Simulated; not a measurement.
# Which transitions make the dielectric constant of InP?

InP (space group F4̄3m, No. 216), with a = 5.861 Å. The program computed the response with r²SCAN, for independent particles, on a mesh of 10 × 10 × 10 k-points with the bands interpolated in between, with Gaussian lines of 0.17 eV full width.

By the Kramers–Kronig relation, ε₂ at all energies fixes ε₁ at zero, which with the ions held still is ε∞.

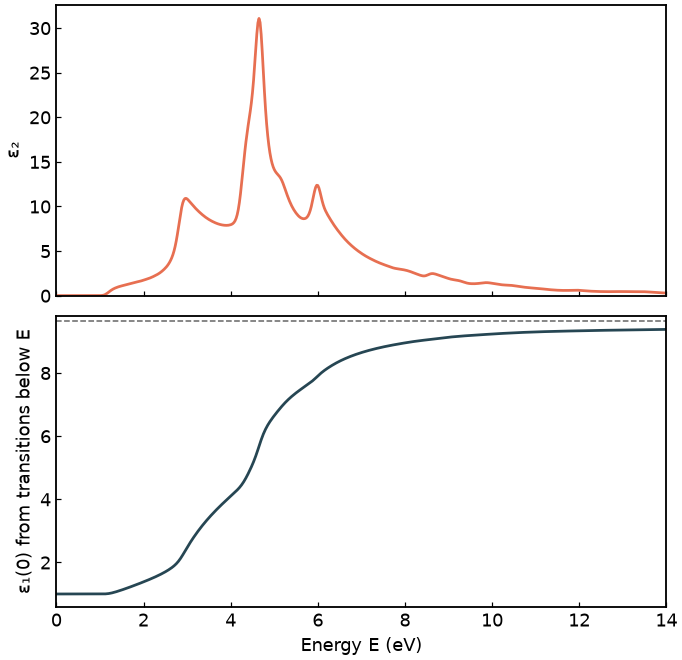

The lower curve adds up the transitions by ε₁(0) = 1 + (2/π) ∫ ε₂(E)/E dE, from zero to the energy on the axis. The dashed line marks where the run's own curve of ε₁ starts, 9.63. Half of what exceeds 1 is reached at 4.6 eV; transitions above 8 eV add 0.68. The integral ends at 9.38, so a small part comes from transitions beyond the plot. Weighted with E instead of 1/E, the same integral counts electrons: up to 14 eV it comes to 7.6 electrons for each InP.

Local fields, left out here, as a rule lower ε∞. Excitons are missing, so measured absorption is stronger near its onset. Since r²SCAN tends to underestimate gaps, a measured ε∞ is probably lower. Spin–orbit coupling, sizeable for In, isn't included.

The run (SCF, optical response and bands, r2SCAN, InP, 2 atoms, k-mesh 7×7×7, cutoff 500 eV, dense mesh 10×10×10) took 43 s on 4 threads of Intel Xeon at 2.50GHz (Skylake/Cascade Lake), shared host.
